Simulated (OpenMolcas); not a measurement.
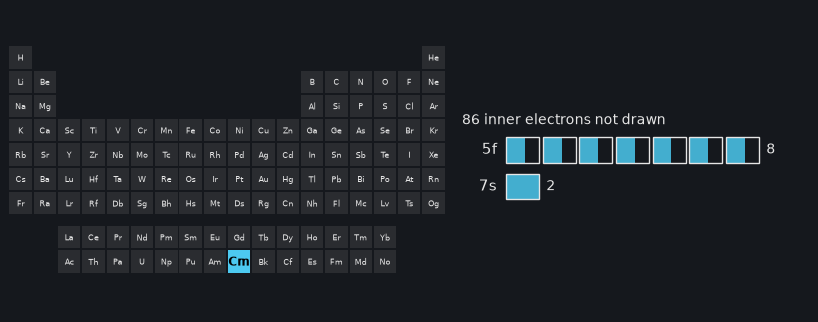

Left, the place of curium in the periodic table; right, the outer shells of the leading configuration of the lowest level: a box for each of the 2l + 1 orbitals, shaded by the share of the shell that is filled, with the electron count at the right.

## Run report: Cm, multiconfigurational calculation

- system: Cm.
- method: state-averaged SS-CASPT2, IPEA shift 0.25, imaginary shift 0.1 hartree, closed shells 6s 6p 7s correlated, active space 8 electrons in the shell 5f, basis ANO-RCC-VQZP, DKH2 scalar Hamiltonian, spin-orbit coupling by RASSI with atomic mean-field integrals (OpenMolcas)

### The input
```
&GATEWAY
Coord
1

Cm 0.0 0.0 0.0
Basis=ANO-RCC-VQZP
Group=XYZ
NoMove
AngMom=0.0 0.0 0.0
AMFI
&SEWARD
&RASSCF
FileOrb=start.orb
Symmetry=1
Spin=7
nActEl=8 0 0
Inactive=22 22
Ras2=0 7
CIRoot=7 7 1
SDav=7
CIMx=300
Iter=120 100
PrWF=0.3
OrbListing=Nothing
MaxOrb=0
Atom
>>> COPY $Project.JobIph JOB001
&RASSCF
FileOrb=start.orb
Symmetry=1
Spin=5
nActEl=8 0 0
Inactive=22 22
Ras2=0 7
CIRoot=140 140 1
SDav=140
CIMx=300
Iter=120 100
PrWF=0.3
OrbListing=Nothing
MaxOrb=0
Atom
>>> COPY $Project.JobIph JOB002
&RASSCF
FileOrb=start.orb
Symmetry=1
Spin=3
nActEl=8 0 0
Inactive=22 22
Ras2=0 7
CIRoot=272 272 1
SDav=588
CIMx=300
Iter=120 100
PrWF=0.3
OrbListing=Nothing
MaxOrb=0
Atom
CIOnly
>>> COPY $Project.JobIph JOB003
&RASSCF
FileOrb=start.orb
Symmetry=1
Spin=1
nActEl=8 0 0
Inactive=22 22
Ras2=0 7
CIRoot=272 272 1
SDav=490
CIMx=300
Iter=120 100
PrWF=0.3
OrbListing=Nothing
MaxOrb=0
Atom
CIOnly
>>> COPY $Project.JobIph JOB004
&RASSI
NrOfJobIphs=4 7 105 141 26
1 2 3 4 5 6 7
1 2 3 4 5 6 7 8 9 10 11 12 13 14 15 16 17 18 19 20 21 22 23 24 25 26 27
28 29 30 31 32 33 34 35 36 37 38 39 40 41 42 43 44 45 46 47 48 49 50 51
52 53 54 55 56 57 58 59 60 61 62 63 64 65 66 67 68 69 70 71 72 73 74 75
76 77 78 79 80 81 82 83 84 85 86 87 88 89 90 91 92 93 94 95 96 97 98 99
100 101 102 103 104 105
1 2 3 4 5 6 7 8 9 10 11 12 13 14 15 16 17 18 19 20 21 22 23 24 25 26 27
28 29 30 31 32 33 34 35 36 37 38 39 40 41 42 43 44 45 46 47 48 49 50 51
52 53 54 55 56 57 58 59 60 61 62 63 64 65 66 67 68 69 70 71 72 73 74 75
76 77 78 79 80 81 82 83 84 85 86 87 88 89 90 91 92 93 94 95 96 97 98 99
100 101 102 103 104 105 106 107 108 109 110 111 112 113 114 115 116 117
118 119 120 121 122 123 124 125 126 127 128 129 130 131 132 133 134 135
136 137 138 139 140 141
1 2 3 4 5 6 7 8 9 10 11 12 13 14 15 16 17 18 19 20 21 22 23 24 25 26
IphNames
JOB001
JOB002
JOB003
JOB004
EJob
SpinOrbit
DIPRint=1.0
SOCoupling=1000.0
Subsets=2
Property=9
'ANGMOM' 1 'ANGMOM' 2 'ANGMOM' 3 'MLTPL  1' 1 'MLTPL  1' 2 'MLTPL  1' 3
'AMFI' 1 'AMFI' 2 'AMFI' 3
SOProperty=3
'ANGMOM' 1 'ANGMOM' 2 'ANGMOM' 3
>>> COPY JOB001 $Project.JobIph
&CASPT2
Multistate=7 1 2 3 4 5 6 7
Frozen=20 19
IPEA=0.25
Imaginary=0.1
MaxIter=60
WThr=0.0 0.3 0.05
PrWF=0.5
NoMix
>>> COPY JOB002 $Project.JobIph
&CASPT2
Multistate=105 1 2 3 4 5 6 7 8 9 10 11 12 13 14 15 16 17 18 19 20 21 22
23 24 25 26 27 28 29 30 31 32 33 34 35 36 37 38 39 40 41 42 43 44 45 46
47 48 49 50 51 52 53 54 55 56 57 58 59 60 61 62 63 64 65 66 67 68 69 70
71 72 73 74 75 76 77 78 79 80 81 82 83 84 85 86 87 88 89 90 91 92 93 94
95 96 97 98 99 100 101 102 103 104 105
NoMult
Frozen=20 19
IPEA=0.25
Imaginary=0.1
MaxIter=60
WThr=0.0 0.3 0.05
PrWF=0.5
NoMix
>>> COPY JOB003 $Project.JobIph
&CASPT2
Multistate=141 1 2 3 4 5 6 7 8 9 10 11 12 13 14 15 16 17 18 19 20 21 22
23 24 25 26 27 28 29 30 31 32 33 34 35 36 37 38 39 40 41 42 43 44 45 46
47 48 49 50 51 52 53 54 55 56 57 58 59 60 61 62 63 64 65 66 67 68 69 70
71 72 73 74 75 76 77 78 79 80 81 82 83 84 85 86 87 88 89 90 91 92 93 94
95 96 97 98 99 100 101 102 103 104 105 106 107 108 109 110 111 112 113
114 115 116 117 118 119 120 121 122 123 124 125 126 127 128 129 130 131
132 133 134 135 136 137 138 139 140 141
NoMult
Frozen=20 19
IPEA=0.25
Imaginary=0.1
MaxIter=60
WThr=0.0 0.3 0.05
PrWF=0.5
NoMix
>>> COPY JOB004 $Project.JobIph
&CASPT2
Multistate=26 1 2 3 4 5 6 7 8 9 10 11 12 13 14 15 16 17 18 19 20 21 22
23 24 25 26
Frozen=20 19
IPEA=0.25
Imaginary=0.1
MaxIter=60
WThr=0.0 0.3 0.05
PrWF=0.5
NoMix
```

The file start.orb holds starting orbitals from an earlier step. A driver script formed the levels outside the program, from RASSI's spin-orbit matrix and the CASPT2 energies (for multi-state variants, the effective Hamiltonian), averaged over the components of each term or state. The log and the time are those of the CASPT2 step.

Hardware: 1 thread of Arm Neoverse V1, 24 GiB of memory available, shared host.

Command:
```bash
OMP_NUM_THREADS=1 MOLCAS_MEM=2252 MOLCAS_PROJECT=a pymolcas a.inp > a.log  # once for each step of the input, in one work folder
```

### The program's output (extracts)
```
--- CASPT2 ---
Orbital specifications:
      -----------------------

      Symmetry species                           1   2
                                                ag  au
      Frozen orbitals                           20  19
      Inactive orbitals                          2   3
      Active orbitals                            0   7
      Secondary orbitals                        50  55
      Deleted orbitals                           0   0
      Number of basis functions                 72  84
Type of calculation                        MS-CASPT2
      Fock operator                              state-specific
      IPEA shift                                 0.25
      Real shift                                 0.00
      Imaginary shift                            0.10
      The input orbitals will be transformed to quasi-canonical
Reference energy:      -31191.0943698017
      E2 (Non-variational):      -0.7899006268
      Shift correction:          -0.0017610856
      E2 (Variational):          -0.7916617124
      Total energy:          -31191.8860315141
      Residual norm:              0.0000006761
      Reference weight:           0.80380
      Contributions to the CASPT2 correlation energy
      Active & Virtual Only:         -0.2181804805
      One Inactive Excited:          -0.3724353239
      Two Inactive Excited:          -0.1992848223
Reference energy:      -31191.0943698017
      E2 (Non-variational):      -0.7899056024
      Shift correction:          -0.0017625078
      E2 (Variational):          -0.7916681102
      Total energy:          -31191.8860379119
      Residual norm:              0.0000006793
      Reference weight:           0.80379
      Contributions to the CASPT2 correlation energy
      Active & Virtual Only:         -0.2181840427
      One Inactive Excited:          -0.3724388377
      Two Inactive Excited:          -0.1992827220
::    CASPT2 Root  1     Total energy: -31191.88603151
::    CASPT2 Root  2     Total energy: -31191.88603791
::    CASPT2 Root  3     Total energy: -31191.88565419
::    CASPT2 Root  4     Total energy: -31191.88566509
::    CASPT2 Root  5     Total energy: -31191.88609527
::    CASPT2 Root  6     Total energy: -31191.88576108
::    CASPT2 Root  7     Total energy: -31191.88606883
::    MS-CASPT2 Root  1     Total energy: -31191.88609617
::    MS-CASPT2 Root  2     Total energy: -31191.88607084
::    MS-CASPT2 Root  3     Total energy: -31191.88603736
::    MS-CASPT2 Root  4     Total energy: -31191.88602926
::    MS-CASPT2 Root  5     Total energy: -31191.88576114
::    MS-CASPT2 Root  6     Total energy: -31191.88566506
::    MS-CASPT2 Root  7     Total energy: -31191.88565406
--- CASPT2 ---
Orbital specifications:
      -----------------------

      Symmetry species                           1   2
                                                ag  au
      Frozen orbitals                           20  19
      Inactive orbitals                          2   3
      Active orbitals                            0   7
      Secondary orbitals                        50  55
      Deleted orbitals                           0   0
      Number of basis functions                 72  84
Type of calculation                        SS-CASPT2
      Fock operator                              state-specific
      IPEA shift                                 0.25
      Real shift                                 0.00
      Imaginary shift                            0.10
      The input orbitals will be transformed to quasi-canonical
Reference energy:      -31191.0140789519
      E2 (Non-variational):      -0.8115417198
      Shift correction:          -0.0018062336
      E2 (Variational):          -0.8133479534
      Total energy:          -31191.8274269053
      Residual norm:              0.0000008019
      Reference weight:           0.79638
      Contributions to the CASPT2 correlation energy
      Active & Virtual Only:         -0.2346647349
      One Inactive Excited:          -0.3759671619
      Two Inactive Excited:          -0.2009098229
Reference energy:      -31191.0140789518
      E2 (Non-variational):      -0.8116504910
      Shift correction:          -0.0018106925
      E2 (Variational):          -0.8134611836
      Total energy:          -31191.8275401354
      Residual norm:              0.0000008070
      Reference weight:           0.79631
      Contributions to the CASPT2 correlation energy
      Active & Virtual Only:         -0.2347056124
      One Inactive Excited:          -0.3760330446
      Two Inactive Excited:          -0.2009118341
::    CASPT2 Root  1     Total energy: -31191.82742691
::    CASPT2 Root  2     Total energy: -31191.82754014
::    CASPT2 Root  3     Total energy: -31191.82736145
::    CASPT2 Root  4     Total energy: -31191.82739482
::    CASPT2 Root  5     Total energy: -31191.82766798
::    CASPT2 Root  6     Total energy: -31191.80111511
::    CASPT2 Root  7     Total energy: -31191.80103154
::    CASPT2 Root  8     Total energy: -31191.80122098
::    CASPT2 Root  9     Total energy: -31191.80079307
::    CASPT2 Root 10     Total energy: -31191.80075470
::    CASPT2 Root 11     Total energy: -31191.80093267
::    CASPT2 Root 12     Total energy: -31191.80107322
::    CASPT2 Root 13     Total energy: -31191.80095209
::    CASPT2 Root 14     Total energy: -31191.80096390
::    CASPT2 Root 15     Total energy: -31191.80081243
::    CASPT2 Root 16     Total energy: -31191.80106459
::    CASPT2 Root 17     Total energy: -31191.80129161
::    CASPT2 Root 18     Total energy: -31191.80075902
::    CASPT2 Root 19     Total energy: -31191.80089643
::    CASPT2 Root 20     Total energy: -31191.80125727
::    CASPT2 Root 21     Total energy: -31191.80071863
::    CASPT2 Root 22     Total energy: -31191.80081192
::    CASPT2 Root 23     Total energy: -31191.81090596
::    CASPT2 Root 24     Total energy: -31191.81072616
::    CASPT2 Root 25     Total energy: -31191.81051677
::    CASPT2 Root 26     Total energy: -31191.81071476
::    CASPT2 Root 27     Total energy: -31191.81069431
::    CASPT2 Root 28     Total energy: -31191.81066764
::    CASPT2 Root 29     Total energy: -31191.81080639
::    CASPT2 Root 30     Total energy: -31191.81082122
--- CASPT2 ---
Orbital specifications:
      -----------------------

      Symmetry species                           1   2
                                                ag  au
      Frozen orbitals                           20  19
      Inactive orbitals                          2   3
      Active orbitals                            0   7
      Secondary orbitals                        50  55
      Deleted orbitals                           0   0
      Number of basis functions                 72  84
Type of calculation                        SS-CASPT2
      Fock operator                              state-specific
      IPEA shift                                 0.25
      Real shift                                 0.00
      Imaginary shift                            0.10
      The input orbitals will be transformed to quasi-canonical
Reference energy:      -31190.9474195293
      E2 (Non-variational):      -0.8232593296
      Shift correction:          -0.0018098915
      E2 (Variational):          -0.8250692211
      Total energy:          -31191.7724887503
      Residual norm:              0.0000004967
      Reference weight:           0.79444
      Contributions to the CASPT2 correlation energy
      Active & Virtual Only:         -0.2457842570
      One Inactive Excited:          -0.3745632056
      Two Inactive Excited:          -0.2029118670
Reference energy:      -31190.9474195292
      E2 (Non-variational):      -0.8232592858
      Shift correction:          -0.0018098897
      E2 (Variational):          -0.8250691755
      Total energy:          -31191.7724887048
      Residual norm:              0.0000004967
      Reference weight:           0.79444
      Contributions to the CASPT2 correlation energy
      Active & Virtual Only:         -0.2457842169
      One Inactive Excited:          -0.3745632019
      Two Inactive Excited:          -0.2029118670
::    CASPT2 Root  1     Total energy: -31191.77248875
::    CASPT2 Root  2     Total energy: -31191.77248870
::    CASPT2 Root  3     Total energy: -31191.77248858
::    CASPT2 Root  4     Total energy: -31191.73632522
::    CASPT2 Root  5     Total energy: -31191.73630381
::    CASPT2 Root  6     Total energy: -31191.73668609
::    CASPT2 Root  7     Total energy: -31191.73704621
::    CASPT2 Root  8     Total energy: -31191.73637148
::    CASPT2 Root  9     Total energy: -31191.73680489
::    CASPT2 Root 10     Total energy: -31191.73643414
::    CASPT2 Root 11     Total energy: -31191.73669458
::    CASPT2 Root 12     Total energy: -31191.73660734
::    CASPT2 Root 13     Total energy: -31191.73648249
::    CASPT2 Root 14     Total energy: -31191.73721922
::    CASPT2 Root 15     Total energy: -31191.73653531
::    CASPT2 Root 16     Total energy: -31191.73635138
::    CASPT2 Root 17     Total energy: -31191.73671901
::    CASPT2 Root 18     Total energy: -31191.73625850
::    CASPT2 Root 19     Total energy: -31191.73660985
::    CASPT2 Root 20     Total energy: -31191.73663971
::    CASPT2 Root 21     Total energy: -31191.73644806
::    CASPT2 Root 22     Total energy: -31191.73647417
::    CASPT2 Root 23     Total energy: -31191.73708821
::    CASPT2 Root 24     Total energy: -31191.73678509
::    CASPT2 Root 25     Total energy: -31191.73649162
::    CASPT2 Root 26     Total energy: -31191.73712319
::    CASPT2 Root 27     Total energy: -31191.74185086
::    CASPT2 Root 28     Total energy: -31191.74193567
::    CASPT2 Root 29     Total energy: -31191.74190568
::    CASPT2 Root 30     Total energy: -31191.74184321
--- CASPT2 ---
Orbital specifications:
      -----------------------

      Symmetry species                           1   2
                                                ag  au
      Frozen orbitals                           20  19
      Inactive orbitals                          2   3
      Active orbitals                            0   7
      Secondary orbitals                        50  55
      Deleted orbitals                           0   0
      Number of basis functions                 72  84
Type of calculation                        MS-CASPT2
      Fock operator                              state-specific
      IPEA shift                                 0.25
      Real shift                                 0.00
      Imaginary shift                            0.10
      The input orbitals will be transformed to quasi-canonical
Reference energy:      -31190.9175941706
      E2 (Non-variational):      -0.8267652460
      Shift correction:          -0.0018331557
      E2 (Variational):          -0.8285984018
      Total energy:          -31191.7461925723
      Residual norm:              0.0000002816
      Reference weight:           0.79363
      Contributions to the CASPT2 correlation energy
      Active & Virtual Only:         -0.2504683574
      One Inactive Excited:          -0.3733038368
      Two Inactive Excited:          -0.2029930518
Reference energy:      -31190.9161552430
      E2 (Non-variational):      -0.7887917501
      Shift correction:          -0.0015683542
      E2 (Variational):          -0.7903601043
      Total energy:          -31191.7065153473
      Residual norm:              0.0000003135
      Reference weight:           0.80796
      Contributions to the CASPT2 correlation energy
      Active & Virtual Only:         -0.2182975763
      One Inactive Excited:          -0.3720895175
      Two Inactive Excited:          -0.1984046563
::    CASPT2 Root  1     Total energy: -31191.74619257
::    CASPT2 Root  2     Total energy: -31191.70651535
::    CASPT2 Root  3     Total energy: -31191.70665169
::    CASPT2 Root  4     Total energy: -31191.70625586
::    CASPT2 Root  5     Total energy: -31191.70646789
::    CASPT2 Root  6     Total energy: -31191.70681663
::    CASPT2 Root  7     Total energy: -31191.70605879
::    CASPT2 Root  8     Total energy: -31191.70689400
::    CASPT2 Root  9     Total energy: -31191.70689471
::    CASPT2 Root 10     Total energy: -31191.70676550
::    CASPT2 Root 11     Total energy: -31191.70686830
::    CASPT2 Root 12     Total energy: -31191.70647881
::    CASPT2 Root 13     Total energy: -31191.70644572
::    CASPT2 Root 14     Total energy: -31191.70649368
::    CASPT2 Root 15     Total energy: -31191.70688081
::    CASPT2 Root 16     Total energy: -31191.70659940
::    CASPT2 Root 17     Total energy: -31191.70630724
::    CASPT2 Root 18     Total energy: -31191.70645976
::    CASPT2 Root 19     Total energy: -31191.70663487
::    CASPT2 Root 20     Total energy: -31191.70680366
::    CASPT2 Root 21     Total energy: -31191.70726723
::    CASPT2 Root 22     Total energy: -31191.70633339
::    CASPT2 Root 23     Total energy: -31191.70665462
::    CASPT2 Root 24     Total energy: -31191.70658589
::    CASPT2 Root 25     Total energy: -31191.70614373
::    CASPT2 Root 26     Total energy: -31191.70723549
::    MS-CASPT2 Root  1     Total energy: -31191.74619259
::    MS-CASPT2 Root  2     Total energy: -31191.71100839
::    MS-CASPT2 Root  3     Total energy: -31191.71049435
::    MS-CASPT2 Root  4     Total energy: -31191.71016296
```

### Spin-orbit levels, grouped by J and assigned

| Configuration | Level | E (cm⁻¹) | LS purity (%) | Landé g |
| --- | --- | --- | --- | --- |
| 5f⁸ 7s² | ⁷F₆ | 0 | 78 | 1.460 |
| 5f⁸ 7s² | ⁷F₄ | 4,099 | 56 | 1.468 |
| 5f⁸ 7s² | ⁷F₅ | 4,184 | 84 | 1.467 |
| 5f⁸ 7s² | ⁷F₃ | 6,471 | 71 | 1.469 |
| 5f⁸ 7s² | ⁷F₂ | 7,144 | 66 | 1.472 |
| 5f⁸ 7s² | ⁷F₁ | 8,270 | 72 | 1.471 |
| 5f⁸ 7s² | ⁷F₀ | 8,690 | 72 | – |
| 5f⁸ 7s² | ⁵D₄ | 13,940 | 56 | 1.475 |
| 5f⁸ 7s² | J = 6 (even, mixed) | 18,610 | 28 | 1.230 |
| 5f⁸ 7s² | J = 2 (even, mixed) | 20,400 | 55 | 1.447 |
| 5f⁸ 7s² | J = 5 (even, mixed) | 20,580 | 41 | 1.190 |
| 5f⁸ 7s² | J = 7 (even, mixed) | 21,310 | 33 | 1.125 |
| 5f⁸ 7s² | ⁵L₁₀ | 21,840 | 83 | 1.183 |
| 5f⁸ 7s² | ⁵G₄ | 22,490 | 58 | 1.077 |
| 5f⁸ 7s² | J = 3 (even, mixed) | 22,620 | 48 | 1.057 |
| 5f⁸ 7s² | ⁵G₂ | 23,110 | 76 | 0.447 |
| 5f⁸ 7s² | J = 6 (even, mixed) | 23,430 | 52 | 0.854 |
| 5f⁸ 7s² | J = 3 (even, mixed) | 23,580 | 53 | 1.316 |
| 5f⁸ 7s² | J = 8 (even, mixed) | 24,030 | 53 | 1.103 |
| 5f⁸ 7s² | ⁵L₉ | 24,190 | 80 | 1.135 |
| 5f⁸ 7s² | J = 0 (even, mixed) | 24,830 | 34 | – |
| 5f⁸ 7s² | J = 7 (even, mixed) | 25,660 | 44 | 1.086 |
| 5f⁸ 7s² | ⁵F₅ | 26,690 | 59 | 1.337 |
| 5f⁸ 7s² | J = 1 (even, mixed) | 27,050 | 30 | 1.265 |
| 5f⁸ 7s² | J = 6 (even, mixed) | 27,580 | 42 | 1.166 |
| 5f⁸ 7s² | J = 4 (even, mixed) | 27,770 | 54 | 1.293 |
| 5f⁸ 7s² | J = 3 (even, mixed) | 28,580 | 38 | 1.357 |
| 5f⁸ 7s² | J = 2 (even, mixed) | 28,590 | 50 | 1.243 |
| 5f⁸ 7s² | ⁵I₈ | 28,800 | 63 | 1.179 |
| 5f⁸ 7s² | J = 5 (even, mixed) | 29,220 | 41 | 1.096 |
| 5f⁸ 7s² | ⁵I₇ | 29,370 | 61 | 1.151 |
| 5f⁸ 7s² | ⁵F₁ | 30,010 | 67 | 0.487 |
| 5f⁸ 7s² | J = 4 (even, mixed) | 30,230 | 40 | 0.922 |
| 5f⁸ 7s² | ⁵H₃ | 30,560 | 76 | 0.633 |
| 5f⁸ 7s² | ⁵G₆ | 30,740 | 73 | 1.303 |
| 5f⁸ 7s² | J = 5 (even, mixed) | 31,030 | 28 | 1.126 |

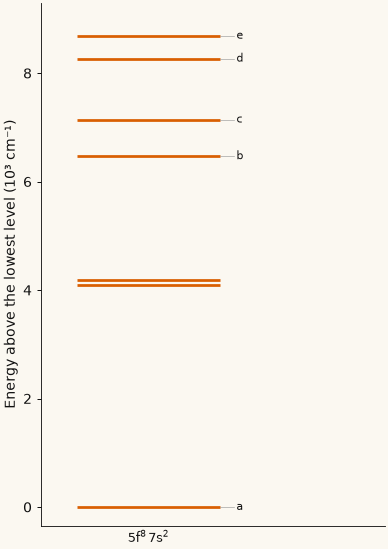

The lowest computed levels of the Cm atom, 5 of them lettered. a: 5f⁸ 7s² ⁷F₆ at 0; b: 5f⁸ 7s² ⁷F₃ at 6,470 cm⁻¹; c: 5f⁸ 7s² ⁷F₂ at 7,140 cm⁻¹; d: 5f⁸ 7s² ⁷F₁ at 8,270 cm⁻¹; e: 5f⁸ 7s² ⁷F₀ at 8,690 cm⁻¹.

### Key numbers

| quantity | value |
| --- | --- |
| outcome | converged; degenerate states are split by up to 265 cm⁻¹ |
| lowest level | 5f⁸ 7s² ⁷F₆ |
| first excited level | 5f⁸ 7s² ⁷F₄, 4,099 cm⁻¹ |
| energy of the lowest spin-free term | −31191.88590 hartree |
| energy of the lowest spin-orbit level | −31191.92831 hartree |
| CASPT2 correlation energy | −0.7915 hartree |
| largest spread among components of a term | 265.2 cm⁻¹ |
| lowest reference weight | 0.792 |
| wall time | 10 min |

### Notes

The components of ¹Q, which symmetry makes degenerate, are split by 265 cm⁻¹ in CASPT2, and those of 20 more by over 50 cm⁻¹. This is an artefact; the levels of such states rest on averages and are uncertain by about as much. The run is of multi-state type; this report uses its single-state energies. Limits: listed ground configuration lies outside the active space; only configurations of the active space are included; spin-free states above about 40,000 cm⁻¹ are left out of the spin-orbit step.
